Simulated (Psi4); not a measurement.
# NCO (SMILES [N]=C=O): UPBE0/cc-pVTZ

Aim: the vertical doublet–quartet gap of NCO at UPBE0/cc-pVTZ, from 2 runs. 

The results are computed with Psi4 1.11.

7 further runs of the same task are left out: 7 that didn't finish. Runs told in other sessions of the task aren't counted.

**What was measured.**

From NIST CCCBDB, for the gas: dipole moment 0.64 D.

The runs below are set against these values where they give the same quantity.

## Step 1: The system as given

NCO: 3 atoms, total charge 0, spin state doublet. As SMILES, `[N]=C=O`. The shape is that of a PBE0-D4/def2-TZVP optimisation.

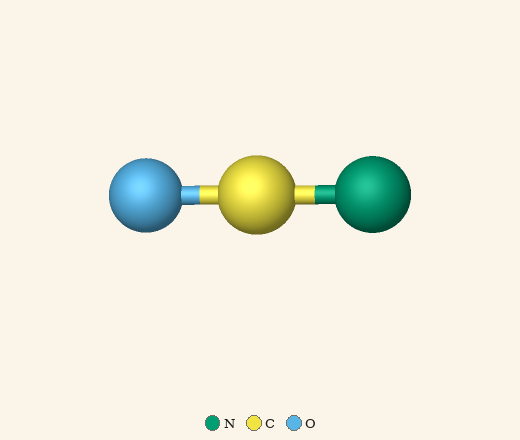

Viewed from a chosen angle; nitrogen teal, carbon yellow, oxygen blue.

## Step 2: Energy and forces at UPBE0/cc-pVTZ

The input, job.dat:

```
memory 1600 MB

molecule m {
  0 2
  N      0.968200     0.423100     0.579200
  C     -0.013800    -0.006000    -0.008300
  O     -0.954400    -0.417100    -0.571000
  symmetry c1
  no_reorient
  no_com
}

set globals {
  basis cc-pVTZ
  reference uks
  puream true
  e_convergence 1e-09
  d_convergence 1e-08
  scf_type pk
  dft_radial_points 99
  dft_spherical_points 590
  maxiter 100
}

e_tot, wfn = gradient("pbe0", return_wfn=True)
oeprop(wfn, "MAYER_INDICES", "MULLIKEN_CHARGES", "QUADRUPOLE", title="PBE0")
print_variables()
```

Run with:

```sh
$ psi4 job.dat job.out -n 1
```

job.out:

```text
[...]
  Running in c1 symmetry.
[...]
  Nuclear repulsion =   52.268880456139925
[...]
  Multiplicity = 2
[...]
  Nalpha       = 11
  Nbeta        = 10
[...]
    Number of basis functions: 90
[...]
   @UKS iter   1:  -167.79570501263308   -4.82035e-01   5.11148e-03 DIIS/ADIIS
[...]
   @UKS iter  12:  -167.87758172693509   -1.58593e-11   7.97988e-09 DIIS
[...]
   @S^2 Observed:                7.649728389E-01
[...]
    Orbital Energies [Eh]
    ---------------------
    Alpha Occupied:
       1A    -19.326023     2A    -14.463924     3A    -10.382002
       4A     -1.196971     5A     -0.995465     6A     -0.589847
       7A     -0.542407     8A     -0.518529     9A     -0.457461
      10A     -0.389406    11A     -0.347341
    Alpha Virtual:
      12A      0.025331    13A      0.047795    14A      0.068200
      15A      0.229354    16A      0.271012    17A      0.279394
      18A      0.356138    19A      0.442545    20A      0.470203
      21A      0.488061    22A      0.520765    23A      0.580002
      24A      0.580254    25A      0.688603    26A      0.702828
[...]
  @UKS Final Energy:  -167.87758172693509
   => Energetics <=
    Nuclear Repulsion Energy =             52.2688804561399252
    One-Electron Energy =                -331.2821542525384189
    Two-Electron Energy =                 126.7771847404437864
    DFT Exchange-Correlation Energy =     -15.6414926709803765
    Empirical Dispersion Energy =           0.0000000000000000
    VV10 Nonlocal Energy =                  0.0000000000000000
    Total Energy =                       -167.8775817269350910
  UHF NO Occupations:
  HONO-2 :    9  A 1.9993863
  HONO-1 :   10  A 1.9938236
[...]
  -Total Gradient:
     Atom            X                  Y                   Z
    ------   -----------------  -----------------  -----------------
       1       -0.000268516119    -0.000121050193    -0.000159341839
       2       -0.001089484696    -0.000468595743    -0.000654423145
       3        0.001358563470     0.000589894848     0.000814100534
[...]
 Multipole Moments:
 ------------------------------------------------------------------------------------
     Multipole            Electronic (a.u.)      Nuclear  (a.u.)        Total (a.u.)
 ------------------------------------------------------------------------------------
 L = 1.  Multiply by 2.5417464519 to convert [e a0] to [Debye]
 Dipole X            :          1.5426333           -1.7774764           -0.2348430
 Dipole Y            :          0.6742883           -0.7768664           -0.1025781
 Dipole Z            :          0.9241584           -1.0646717           -0.1405133
 Magnitude           :                                                    0.2922628
 L = 2.  Multiply by 1.3450342976 to convert [e a0^2] to [Debye ang]
 Quadrupole XX       :        -63.1238475           49.4594486          -13.6643990
 Quadrupole XY       :        -22.5751048           21.6144293           -0.9606754
[...]
  Mulliken Charges: (a.u.)
   Center  Symbol    Alpha    Beta     Spin     Total
       1     N     3.92669  3.20180  0.72489 -0.12849
       2     C     2.84356  2.91918 -0.07562  0.23726
       3     O     4.22975  3.87902  0.35073 -0.10877
   Total alpha = 11.00000, Total beta = 10.00000, Total charge = -0.00000
  Mayer Bond Indices:
  Total Bond Index:
  Irrep: 1 Size: 3 x 3
[...]
```

Wall time 14 s (1 thread of Intel Xeon 6975P-C (Granite Rapids), shared host); peak memory 0.74 GiB.

## Step 3: The quartet: the energy at UPBE0/cc-pVTZ

The input, input.in:

```
memory 1600 mb

molecule {
  0 4
  N      0.968200     0.423100     0.579200
  C     -0.013800    -0.006000    -0.008300
  O     -0.954400    -0.417100    -0.571000
  symmetry c1
}

set globals {
  reference            uks
  puream               true
  e_convergence        1e-09
  d_convergence        1e-08
  scf_type             pk
  dft_radial_points    99
  dft_spherical_points 590
  maxiter              100
}

energy_value, wavefunction = energy('pbe0/cc-pVTZ', return_wfn=True)
```

Run with:

```sh
$ psi4 -n 1 input.in input.out
```

input.out:

```text
[...]
  Running in c1 symmetry.
[...]
  Nuclear repulsion =   52.268880456139911
[...]
  Multiplicity = 4
[...]
  Nalpha       = 12
  Nbeta        = 9
[...]
    Number of basis functions: 90
[...]
   @UKS iter   1:  -167.57530317169235   -2.61633e-01   4.13462e-03 ADIIS/DIIS
[...]
   @UKS iter  13:  -167.63573180371191   -7.67386e-13   3.39606e-09 DIIS
[...]
   @S^2 Observed:                3.771830113E+00
[...]
    Orbital Energies [Eh]
    ---------------------
    Alpha Occupied:
       1A    -19.324151     2A    -14.500019     3A    -10.307028
       4A     -1.187584     5A     -1.035489     6A     -0.588185
       7A     -0.551078     8A     -0.536679     9A     -0.489841
      10A     -0.427002    11A     -0.412113    12A     -0.084141
    Alpha Virtual:
      13A      0.029622    14A      0.058135    15A      0.225440
      16A      0.270355    17A      0.277391    18A      0.348882
      19A      0.431741    20A      0.458760    21A      0.459013
      22A      0.525451    23A      0.572645    24A      0.575099
      25A      0.686267    26A      0.689052    27A      0.885961
[...]
  @UKS Final Energy:  -167.63573180371191
   => Energetics <=
    Nuclear Repulsion Energy =             52.2688804561399110
    One-Electron Energy =                -331.1436596894679951
    Two-Electron Energy =                 126.9268780580022593
    DFT Exchange-Correlation Energy =     -15.6878306283861022
    Empirical Dispersion Energy =           0.0000000000000000
    VV10 Nonlocal Energy =                  0.0000000000000000
    Total Energy =                       -167.6357318037119057
  UHF NO Occupations:
  HONO-2 :   10  A 1.0000000
  HONO-1 :   11  A 1.0000000
[...]
 Multipole Moments:
 ------------------------------------------------------------------------------------
     Multipole            Electronic (a.u.)      Nuclear  (a.u.)        Total (a.u.)
 ------------------------------------------------------------------------------------
 L = 1.  Multiply by 2.5417464519 to convert [e a0] to [Debye]
 Dipole X            :         -0.0001977           -0.0000003           -0.0001981
 Dipole Y            :          0.0001078            0.0000002            0.0001079
 Dipole Z            :          0.0075185           -0.0091017           -0.0015832
 Magnitude           :                                                    0.0015992
[...]
```

It took 10 s on 1 thread of Intel Xeon 6975P-C (Granite Rapids), shared host; peak memory 0.76 GiB.

## Step 4: What came out

Level: UPBE0/cc-pVTZ.

```
                                        quantity          value
                           doublet: total energy  -167.87758 Eh
                          doublet: dipole moment         0.74 D
     doublet: HOMO energy (highest over α and β)       -9.02 eV
      doublet: LUMO energy (lowest over α and β)       -5.77 eV
                                   doublet: ⟨S²⟩          0.765
               doublet: largest force on an atom     0.087 eV/Å
                           quartet: total energy  -167.63573 Eh
                          quartet: dipole moment         0.00 D
     quartet: HOMO energy (highest over α and β)       -2.29 eV
                                   quartet: ⟨S²⟩          3.772
vertical energy of the quartet above the doublet       6.581 eV
```

What this shows: At this shape the quartet lies 6.58 eV (635 kJ/mol) above the doublet. The measured dipole moment is 0.64 D (NIST CCCBDB); the computed value is 0.10 D (16 %) too high.
